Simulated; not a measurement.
# Which band structure is which?

CsPbCl₃ and CsPbBr₃ in one structure type (Pm3̄m), both from a PBE calculation by the program. They differ in one element alone, Cl and Br, which stand in one column of the periodic table. Each panel has its zero at its own valence-band top.

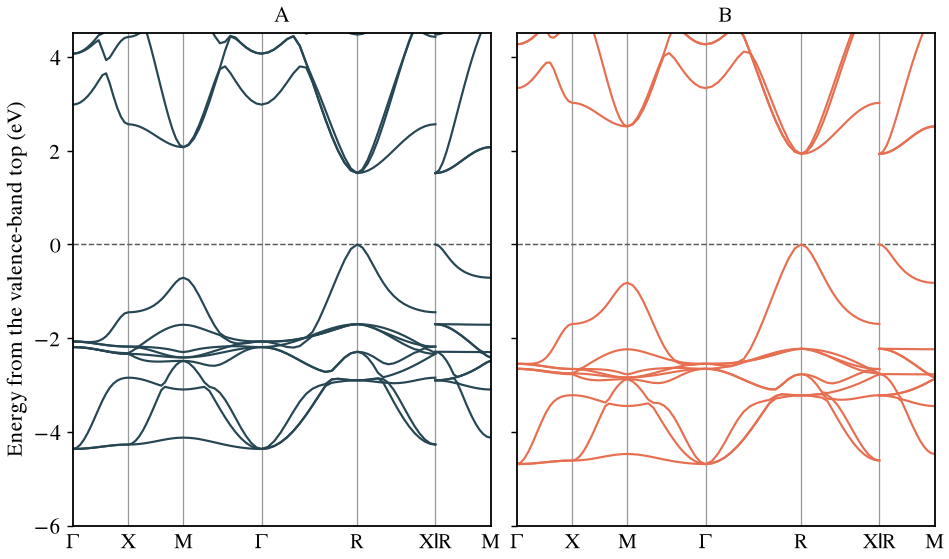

**Which panel shows which compound? The gap falls down the column in these runs.**

A is CsPbBr₃ and B is CsPbCl₃.

```
compound  a (Å)  gap on the path (eV)    kind  valence top  conduction bottom
 CsPbCl₃   5.61                  1.93  direct            R                  R
 CsPbBr₃   5.87                  1.52  direct            R                  R
```

Both gaps are direct on this path. Spin–orbit coupling is left out, which matters most for the heaviest of them.

Wall times of the underlying runs (SCF, bands and DOS, PBE, 5 atoms, cutoff 420 eV, dense mesh 8×8×8), on shared hosts:

| formula | k-mesh | hardware | wall time |
| --- | --- | --- | --- |
| CsPbCl3 | 6×6×6 | 4 threads of Intel Xeon Platinum 8375C at 2.90GHz (Ice Lake) | 10 s |
| CsPbBr3 | 4×4×4 | 2 threads of Arm Neoverse V2 | 18 s |
